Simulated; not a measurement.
## Geometry relaxation, with input and output: Ti3AlC2 (part 1 of 2)

The run: geometry relaxation of Ti3AlC2 (P6₃/mmc, 12 atoms in the cell). Method and program: DFT PBE, scalar-relativistic, plane waves, PAW, no spin polarisation.

The structure derives from an entry of the Crystallography Open Database.

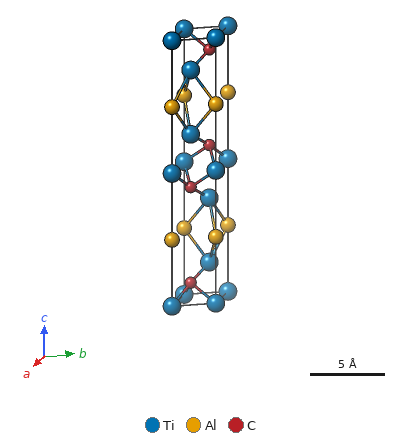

Figure 1. The input geometry (ball-and-stick view of the cell of the calculation, seen slightly off an axis).

**Input**
```yaml
crystal:
  lattice:
    - [3.072, 0.0, 0.0]
    - [-1.536, 2.6604300404, 0.0]
    - [0.0, 0.0, 18.73]
  atoms:
    - { symbol: Ti, position: [0.0, 0.0, 0.0] }
    - { symbol: Ti, position: [0.0, 0.0, 0.5] }
    - { symbol: Ti, position: [0.3333333333, 0.6666666667, 0.129] }
    - { symbol: Ti, position: [0.6666666667, 0.3333333333, 0.629] }
    - { symbol: Ti, position: [0.3333333333, 0.6666666667, 0.371] }
    - { symbol: Ti, position: [0.6666666667, 0.3333333333, 0.871] }
    - { symbol: Al, position: [0.0, 0.0, 0.25] }
    - { symbol: Al, position: [0.0, 0.0, 0.75] }
    - { symbol: C, position: [0.3333333333, 0.6666666667, 0.5701] }
    - { symbol: C, position: [0.6666666667, 0.3333333333, 0.0701] }
    - { symbol: C, position: [0.3333333333, 0.6666666667, 0.9299] }
    - { symbol: C, position: [0.6666666667, 0.3333333333, 0.4299] }
basis:
  ecutwfc: 420
  ecutrho_ratio: 4
kpoints:
  mp_grid: { grid: [12, 12, 2] }
hamiltonian:
  xc: pbe
scf:
  occupations: { method: gaussian, width: 0.05 }
output:
  forces: true
  stress: true
  eigenvalues: true
relax:
  f_tol: 0.01
  max_steps: 40
  cell: { stress_tol: 0.1, fix: [volume] }
```

Command:
```bash
dft run input.yaml --threads 4 --pin off --max-ram 10240MiB --backend cpu --events-out ev --progress --plain --runs-dir out
```

**The program's output**
```
Engine: dft, x86_64-unknown-linux-gnu
Pseudopotentials: kind: paw
Pseudopotential: Ti, paw, valence charge 12, recommended cutoff 420 eV (normal), Ti.paw
Pseudopotential: Al, paw, valence charge 3, recommended cutoff 420 eV (normal), Al.paw
Pseudopotential: C, paw, valence charge 4, recommended cutoff 420 eV (normal), C.paw
Functional definition: PBE
  parameter kappa = 0.804
  parameter beta = 0.06672455060314922
  exchange = pbe_x(kappa = kappa, mu = beta*pi^2/3)
  correlation = pbe_c(beta = beta)
Crystal: 12 atoms, lattice volume = 153.077 Å³
Basis set: ecut = 420 eV, 2991 PW (Γ), exchange–correlation on 48×48×256 points (8 copies of the dense FFT grid, shifted against one another)
Bands: 59, of which v1, the nominal top of the filled ones, is band 47 counted from 1 (46 counted from 0)
Symmetry: 24 space group operations
Space group: P63/mmc (ITA 194), of the structure as read, at distance tolerance 5.3e-5 Å
k-points: 38 of 288
Non-local potential: Ti, projectors of the file, l = 0: 3, l = 1: 2, l = 2: 3, l = 3: 1
Non-local potential: Al, projectors of the file, l = 0: 2, l = 1: 2, l = 2: 1
Non-local potential: C, projectors of the file, l = 0: 2, l = 1: 2, l = 2: 1
PAW form: soft (Blöchl's): semilocal exchange-correlation on the pseudo side does not see the compensation charge
PAW one-centre angular grid: Ti, 590 points (default); XC on 64 Gauss nodes
PAW one-centre angular grid: Al, 110 points (default); XC on 64 Gauss nodes
PAW one-centre angular grid: C, 110 points (default); XC on 64 Gauss nodes
Initial density: superposition of atomic densities (neutral atoms: chi_scale 0, normalization atom), corrected by the library's trained network
Initial wavefunctions: pseudopotential atomic-orbital guess
Functional: x = pbe(κ = 0.804, μ = 0.2195149727645171), c = pbe(β = 0.06672455060314922)
SCF iter   1: F=—  HF=-17086.090720 eV  |F-HF|=—  |Δ(HF+E_count)|=         —  Δρ=2.14e-3  dr2=1.67e-2  ethr=1.77e-3  ⟨swp⟩=5.1  Hψ=8720  notcnv=0  defer=15
preconditioner: auto → Kerker (q_TF=auto, 2.515 Å⁻¹)  [metal: Δε(μ)=0.024 eV  Ē_g=5.825 eV  σ=0.050 eV  W_gap=0.26  n_scr=44 (ndim 8)  ℏωp=20.4 eV  f_vac=0.000  D(μ)=5.48/eV (n_scr^D=44)]
SCF iter   2: F=—  HF=-17086.089298 eV  |F-HF|=—  |Δ(HF+E_count)|=   1.42e-3  Δρ=1.05e-3  dr2=7.31e-3  ethr=1.78e-5  ⟨swp⟩=1.3  Hψ=2620  notcnv=0  defer=78
SCF iter   3: F=—  HF=-17086.089070 eV  |F-HF|=—  |Δ(HF+E_count)|=   2.28e-4  Δρ=3.66e-4  dr2=1.06e-3  ethr=7.77e-6  ⟨swp⟩=1.6  Hψ=2061  notcnv=0  defer=78
SCF iter   4: F=—  HF=-17086.088949 eV  |F-HF|=—  |Δ(HF+E_count)|=   1.20e-4  Δρ=1.37e-4  dr2=5.97e-5  ethr=1.13e-6  ⟨swp⟩=2.0  Hψ=2391  notcnv=0  defer=78
SCF iter   5: F=—  HF=-17086.088990 eV  |F-HF|=—  |Δ(HF+E_count)|=   4.09e-5  Δρ=3.74e-5  dr2=5.36e-6  ethr=6.35e-8  ⟨swp⟩=2.0  Hψ=2798  notcnv=0  defer=78
SCF iter   6: F=—  HF=-17086.088990 eV  |F-HF|=—  |Δ(HF+E_count)|=   4.39e-7  Δρ=9.81e-6  dr2=1.23e-7  ethr=5.70e-9  ⟨swp⟩=2.1  Hψ=2542  notcnv=0  defer=78
SCF iter   7: F=-17086.088990 eV  HF=-17086.088990 eV  |F-HF|=2.24e-9  |Δ(HF+E_count)|=   1.76e-8  Δρ=2.12e-6  dr2=6.76e-9  ethr=1.06e-10  ⟨swp⟩=9.6  Hψ=8565  notcnv=0
SCF 1 converged in 7 iterations: F = -17086.088990 eV  dr2 = 6.76e-9
  greatest PAW one-centre occupation: 0.999 electrons in one spin orbital (limit 2), on the Ti atom at site 1 (counted from 0), in its partial waves of l = 0
relax step   1: F+E_penalty+E_count = -17086.08898991 eV  Δ(F+E_penalty+E_count) = +0.000e0 eV  max|allowed force component| = 5.753e-1 eV/Å  Δτ_max = 0.0000 Å  P = -1.302 GPa  Ω = 153.077 Å³  fix = [volume]  reactions: volume -1.302 GPa  (7 SCF iters, dr2 threshold 1.00e-7 eV, accepted)
Basis set: ecut = 420 eV, 2977 PW (Γ), exchange–correlation on 48×48×256 points (8 copies of the dense FFT grid, shifted against one another)
Initial density: handed on by an earlier stage of this run
Initial wavefunctions: those handed on with the density
iter 1 solved again at ethr=1.36e-3 eV; its pass at ethr=3.10e-3 eV (dr2=1.27e0 eV) is discarded
SCF iter   1: F=—  HF=-17086.194914 eV  |F-HF|=—  |Δ(HF+E_count)|=         —  Δρ=1.05e-2  dr2=1.29e0  ethr=1.36e-3  ⟨swp⟩=2.0  Hψ=10923  notcnv=0
preconditioner: auto → Kerker (q_TF=auto, 2.515 Å⁻¹)  [metal: Δε(μ)=0.039 eV  Ē_g=5.900 eV  σ=0.050 eV  W_gap=0.40  n_scr=44 (ndim 8)  ℏωp=20.4 eV  f_vac=0.000  D(μ)=4.52/eV (n_scr^D=12)]
SCF iter   2: F=—  HF=-17086.132114 eV  |F-HF|=—  |Δ(HF+E_count)|=   6.28e-2  Δρ=5.42e-3  dr2=5.01e-1  ethr=1.36e-3  ⟨swp⟩=2.7  Hψ=2601  notcnv=0  defer=3
SCF iter   3: F=—  HF=-17086.092491 eV  |F-HF|=—  |Δ(HF+E_count)|=   3.96e-2  Δρ=1.48e-3  dr2=1.30e-2  ethr=5.32e-4  ⟨swp⟩=2.8  Hψ=2873  notcnv=0  defer=14
SCF iter   4: F=—  HF=-17086.090766 eV  |F-HF|=—  |Δ(HF+E_count)|=   1.72e-3  Δρ=6.64e-4  dr2=1.38e-3  ethr=1.38e-5  ⟨swp⟩=2.0  Hψ=3349  notcnv=0  defer=230
SCF iter   5: F=—  HF=-17086.090514 eV  |F-HF|=—  |Δ(HF+E_count)|=   2.52e-4  Δρ=1.70e-4  dr2=9.97e-5  ethr=1.47e-6  ⟨swp⟩=2.0  Hψ=2824  notcnv=0  defer=230
SCF iter   6: F=—  HF=-17086.090579 eV  |F-HF|=—  |Δ(HF+E_count)|=   6.52e-5  Δρ=4.67e-5  dr2=3.09e-6  ethr=1.06e-7  ⟨swp⟩=2.0  Hψ=2601  notcnv=0  defer=230
SCF iter   7: F=-17086.090579 eV  HF=-17086.090579 eV  |F-HF|=1.67e-7  |Δ(HF+E_count)|=   9.41e-8  Δρ=1.02e-5  dr2=2.97e-7  ethr=1.28e-9  ⟨swp⟩=10.7  Hψ=10231  notcnv=0
the search or the solves at the SCF's close seem to have found levels that the self-consistency loop had missed (the run counts 2). By its estimate they hold under 1e-12 electrons; where the run keeps them, the occupations were computed again with them
SCF 2 converged in 7 iterations: F = -17086.090579 eV  dr2 = 2.97e-7
relax step   2: F+E_penalty+E_count = -17086.09057921 eV  Δ(F+E_penalty+E_count) = -1.589e-3 eV  max|allowed force component| = 2.752e-1 eV/Å  Δτ_max = 0.0573 Å  P = +0.735 GPa  Ω = 153.077 Å³  energy of the carried Pulay correction = +9.850e-17 eV  fix = [volume]  reactions: volume +0.735 GPa  (7 SCF iters, dr2 threshold 1.20e-6 eV, accepted)
iter 1 solved again at ethr=1.80e-4 eV; its pass at ethr=3.10e-3 eV (dr2=1.69e-1 eV) is discarded
SCF iter   1: F=—  HF=-17086.152704 eV  |F-HF|=—  |Δ(HF+E_count)|=         —  Δρ=3.72e-3  dr2=1.70e-1  ethr=1.80e-4  ⟨swp⟩=2.9  Hψ=9904  notcnv=0  defer=3
preconditioner: auto → Kerker (q_TF=auto, 2.515 Å⁻¹)  [metal: Δε(μ)=0.012 eV  Ē_g=5.847 eV  σ=0.050 eV  W_gap=0.14  n_scr=44 (ndim 8)  ℏωp=20.4 eV  f_vac=0.000  D(μ)=4.26/eV (n_scr^D=12)]
SCF iter   2: F=—  HF=-17086.144640 eV  |F-HF|=—  |Δ(HF+E_count)|=   8.06e-3  Δρ=1.94e-3  dr2=6.66e-2  ethr=1.80e-4  ⟨swp⟩=2.6  Hψ=2508  notcnv=0  defer=3
SCF iter   3: F=—  HF=-17086.138905 eV  |F-HF|=—  |Δ(HF+E_count)|=   5.73e-3  Δρ=4.46e-4  dr2=3.06e-3  ethr=7.08e-5  ⟨swp⟩=1.7  Hψ=2292  notcnv=0  defer=3
SCF iter   4: F=—  HF=-17086.138505 eV  |F-HF|=—  |Δ(HF+E_count)|=   4.00e-4  Δρ=2.39e-4  dr2=1.56e-4  ethr=3.26e-6  ⟨swp⟩=2.3  Hψ=2752  notcnv=0  defer=3
SCF iter   5: F=—  HF=-17086.138592 eV  |F-HF|=—  |Δ(HF+E_count)|=   8.68e-5  Δρ=7.85e-5  dr2=1.20e-5  ethr=1.66e-7  ⟨swp⟩=2.0  Hψ=3062  notcnv=0  defer=3
SCF iter   6: F=-17086.138590 eV  HF=-17086.138590 eV  |F-HF|=2.71e-7  |Δ(HF+E_count)|=   1.77e-6  Δρ=2.16e-5  dr2=7.33e-7  ethr=1.28e-9  ⟨swp⟩=10.3  Hψ=10353  notcnv=0
SCF 3 converged in 6 iterations: F = -17086.138590 eV  dr2 = 7.33e-7
relax step   3: F+E_penalty+E_count = -17086.13858973 eV  Δ(F+E_penalty+E_count) = -4.801e-2 eV  max|allowed force component| = 7.689e-2 eV/Å  Δτ_max = 0.0164 Å  P = +0.102 GPa  Ω = 153.077 Å³  energy of the carried Pulay correction = -2.462e-17 eV  fix = [volume]  reactions: volume +0.102 GPa  (6 SCF iters, dr2 threshold 1.20e-6 eV, accepted)
iter 1 solved again at ethr=4.45e-7 eV; its pass at ethr=3.10e-3 eV (dr2=4.19e-4 eV) is discarded
SCF iter   1: F=—  HF=-17086.139275 eV  |F-HF|=—  |Δ(HF+E_count)|=         —  Δρ=3.96e-4  dr2=4.37e-4  ethr=4.45e-7  ⟨swp⟩=1.7  Hψ=7363  notcnv=0
preconditioner: auto → Kerker (q_TF=auto, 2.515 Å⁻¹)  [metal: Δε(μ)=0.021 eV  Ē_g=5.859 eV  σ=0.050 eV  W_gap=0.24  n_scr=44 (ndim 8)  ℏωp=20.4 eV  f_vac=0.000  D(μ)=5.14/eV (n_scr^D=44)]
SCF iter   2: F=—  HF=-17086.139227 eV  |F-HF|=—  |Δ(HF+E_count)|=   4.74e-5  Δρ=2.03e-4  dr2=1.18e-4  ethr=4.45e-7  ⟨swp⟩=1.1  Hψ=2250  notcnv=0
SCF iter   3: F=—  HF=-17086.139306 eV  |F-HF|=—  |Δ(HF+E_count)|=   7.91e-5  Δρ=3.21e-5  dr2=5.11e-6  ethr=1.25e-7  ⟨swp⟩=2.0  Hψ=3065  notcnv=0
SCF iter   4: F=—  HF=-17086.139306 eV  |F-HF|=—  |Δ(HF+E_count)|=   7.01e-7  Δρ=1.37e-5  dr2=8.41e-7  ethr=5.43e-9  ⟨swp⟩=2.4  Hψ=2874  notcnv=0
iter 5 did not close the SCF: its close was put off for the readings that it lacked (scf_convergence_deferred on its scf_iter line)
SCF iter   5: F=-17086.139305 eV  HF=-17086.139305 eV  |F-HF|=6.19e-8  |Δ(HF+E_count)|=   1.06e-7  Δρ=3.95e-6  dr2=7.03e-8  ethr=8.95e-10  ⟨swp⟩=2.0  Hψ=2951  notcnv=0
SCF iter   6: F=-17086.139305 eV  HF=-17086.139305 eV  |F-HF|=2.47e-9  |Δ(HF+E_count)|=   7.06e-9  Δρ=1.15e-6  dr2=3.51e-9  ethr=7.48e-11  ⟨swp⟩=4.8  Hψ=7391  notcnv=0
SCF 4 converged in 6 iterations: F = -17086.139305 eV  dr2 = 3.51e-9
relax step   4: F+E_penalty+E_count = -17086.13930543 eV  Δ(F+E_penalty+E_count) = -7.157e-4 eV  max|allowed force component| = 1.043e-2 eV/Å  Δτ_max = 0.0040 Å  P = +0.114 GPa  Ω = 153.077 Å³  energy of the carried Pulay correction = +4.925e-17 eV  fix = [volume]  reactions: volume +0.114 GPa  (6 SCF iters, dr2 threshold 3.70e-7 eV, accepted)
iter 1 solved again at ethr=1.97e-7 eV; its pass at ethr=3.10e-3 eV (dr2=1.85e-4 eV) is discarded
SCF iter   1: F=—  HF=-17086.139264 eV  |F-HF|=—  |Δ(HF+E_count)|=         —  Δρ=1.81e-4  dr2=1.85e-4  ethr=1.97e-7  ⟨swp⟩=2.6  Hψ=8780  notcnv=0
preconditioner: auto → Kerker (q_TF=auto, 2.515 Å⁻¹)  [metal: Δε(μ)=0.019 eV  Ē_g=5.857 eV  σ=0.050 eV  W_gap=0.22  n_scr=44 (ndim 8)  ℏωp=20.4 eV  f_vac=0.000  D(μ)=5.11/eV (n_scr^D=44)]
SCF iter   2: F=—  HF=-17086.139273 eV  |F-HF|=—  |Δ(HF+E_count)|=   9.31e-6  Δρ=8.43e-5  dr2=5.36e-5  ethr=1.96e-7  ⟨swp⟩=1.2  Hψ=2256  notcnv=0
SCF iter   3: F=—  HF=-17086.139258 eV  |F-HF|=—  |Δ(HF+E_count)|=   1.55e-5  Δρ=2.68e-5  dr2=4.04e-6  ethr=5.70e-8  ⟨swp⟩=1.2  Hψ=2251  notcnv=0
SCF iter   4: F=—  HF=-17086.139357 eV  |F-HF|=—  |Δ(HF+E_count)|=   9.98e-5  Δρ=8.22e-6  dr2=4.26e-7  ethr=4.30e-9  ⟨swp⟩=2.0  Hψ=2960  notcnv=0
iter 5 did not close the SCF: its close was put off for the readings that it lacked (scf_convergence_deferred on its scf_iter line)
SCF iter   5: F=-17086.139357 eV  HF=-17086.139357 eV  |F-HF|=1.36e-8  |Δ(HF+E_count)|=   6.15e-8  Δρ=2.93e-6  dr2=1.97e-8  ethr=4.53e-10  ⟨swp⟩=2.1  Hψ=2731  notcnv=0
SCF iter   6: F=-17086.139357 eV  HF=-17086.139357 eV  |F-HF|=1.87e-9  |Δ(HF+E_count)|=   3.15e-9  Δρ=6.73e-7  dr2=2.23e-9  ethr=2.09e-11  ⟨swp⟩=4.7  Hψ=8577  notcnv=0
SCF 5 converged in 6 iterations: F = -17086.139357 eV  dr2 = 2.23e-9
relax step   5: F+E_penalty+E_count = -17086.13935737 eV  Δ(F+E_penalty+E_count) = -5.194e-5 eV  max|allowed force component| = 3.914e-3 eV/Å  Δτ_max = 0.0011 Å  P = +0.082 GPa  Ω = 153.077 Å³  energy of the carried Pulay correction = +4.925e-17 eV  fix = [volume]  reactions: volume +0.082 GPa  (6 SCF iters, dr2 threshold 2.54e-8 eV, accepted)
Basis set: ecut = 420 eV, 2991 PW (Γ), exchange–correlation on 48×48×250 points (8 copies of the dense FFT grid, shifted against one another)
Initial wavefunctions: pseudopotential atomic-orbital guess (no wavefunctions were taken with the density)
iter 1 solved again at ethr=7.29e-8 eV; its pass at ethr=3.10e-3 eV (dr2=6.85e-5 eV) is discarded
SCF iter   1: F=—  HF=-17086.139429 eV  |F-HF|=—  |Δ(HF+E_count)|=         —  Δρ=6.97e-5  dr2=1.75e-7  ethr=7.29e-8  ⟨swp⟩=3.0  Hψ=13768  notcnv=0
preconditioner: auto → Kerker (q_TF=auto, 2.515 Å⁻¹)  [metal: Δε(μ)=0.020 eV  Ē_g=5.858 eV  σ=0.050 eV  W_gap=0.22  n_scr=44 (ndim 8)  ℏωp=20.4 eV  f_vac=0.000  D(μ)=5.14/eV (n_scr^D=44)]
SCF iter   2: F=—  HF=-17086.139402 eV  |F-HF|=—  |Δ(HF+E_count)|=   2.72e-5  Δρ=3.54e-5  dr2=4.64e-8  ethr=1.86e-10  ⟨swp⟩=2.0  Hψ=2859  notcnv=0
SCF iter   3: F=—  HF=-17086.139407 eV  |F-HF|=—  |Δ(HF+E_count)|=   5.57e-6  Δρ=5.11e-7  dr2=4.86e-10  ethr=4.93e-11  ⟨swp⟩=2.0  Hψ=2802  notcnv=0
iter 4 did not close the SCF: its close was put off for the readings that it lacked (scf_convergence_deferred on its scf_iter line)
SCF iter   4: F=-17086.139407 eV  HF=-17086.139407 eV  |F-HF|=0.00e0  |Δ(HF+E_count)|=  7.28e-12  Δρ=2.38e-7  dr2=1.16e-10  ethr=1.00e-12  ⟨swp⟩=1.9  Hψ=2435  notcnv=0
iter 5 did not close the SCF: its close was put off for the readings that it lacked (scf_convergence_deferred on its scf_iter line)
SCF iter   5: F=-17086.139407 eV  HF=-17086.139407 eV  |F-HF|=3.64e-12  |Δ(HF+E_count)|=  8.00e-11  Δρ=6.19e-8  dr2=1.38e-11  ethr=1.00e-12  ⟨swp⟩=1.0  Hψ=2242  notcnv=0
iter 6 did not close the SCF: its close was put off for the readings that it lacked (scf_convergence_deferred on its scf_iter line)
SCF iter   6: F=-17086.139407 eV  HF=-17086.139407 eV  |F-HF|=0.00e0  |Δ(HF+E_count)|=  3.64e-12  Δρ=3.84e-8  dr2=2.20e-12  ethr=1.00e-12  ⟨swp⟩=1.0  Hψ=2242  notcnv=0
iter 7 did not close the SCF: its close was put off for the readings that it lacked (scf_convergence_deferred on its scf_iter line)
SCF iter   7: F=-17086.139407 eV  HF=-17086.139407 eV  |F-HF|=0.00e0  |Δ(HF+E_count)|=    0.00e0  Δρ=9.30e-9  dr2=1.61e-13  ethr=1.00e-12  ⟨swp⟩=1.0  Hψ=2242  notcnv=0
SCF iter   8: F=-17086.139407 eV  HF=-17086.139407 eV  |F-HF|=3.64e-12  |Δ(HF+E_count)|=  3.64e-12  Δρ=3.04e-9  dr2=1.78e-14  ethr=1.00e-12  ⟨swp⟩=1.9  Hψ=4964  notcnv=0
SCF 6 converged in 8 iterations: F = -17086.139407 eV  dr2 = 1.78e-14
relax step   6: F+E_penalty+E_count = -17086.13940737 eV  Δ(F+E_penalty+E_count) = -4.999e-5 eV  max|allowed force component| = 3.918e-3 eV/Å  Δτ_max = 0.0000 Å  P = +0.084 GPa  Ω = 153.077 Å³  fix = [volume]  reactions: volume +0.084 GPa  stress off target by 5.34e-3 GPa on what of the cell is left free  SCF on the basis re-selected at this cell (its energy is not comparable with the rows above)  (8 SCF iters)
```

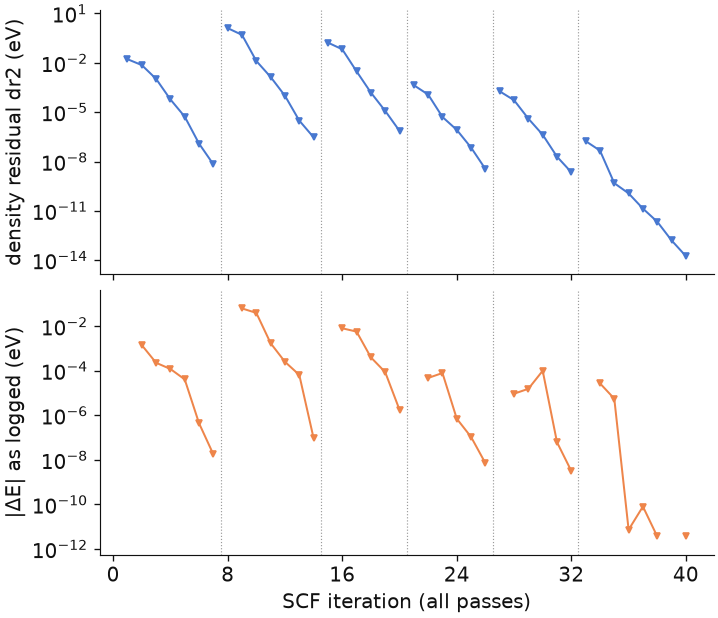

Figure 2. Convergence of the self-consistent field: density residual dr2 and size of the energy change against the SCF iteration. The dotted lines part the SCF passes of the relaxation: geometry steps, rejected trials and re-solves on a re-selected basis. The 6 passes take 6 to 8 iterations each, 40 in all.

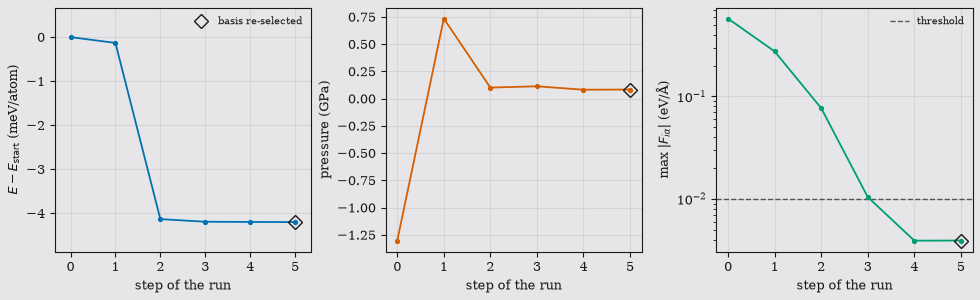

Figure 3. Progress of the relaxation, step by step (the first geometry is step 0 here and step 1 in the log).

A run of the PBE fixed-volume relaxation behind this (12 atoms in its input) took 32 s of wall time on 4 threads of Arm Neoverse V1, with a peak memory of 0.73 GiB. The host was shared with other jobs. The program was a development build.
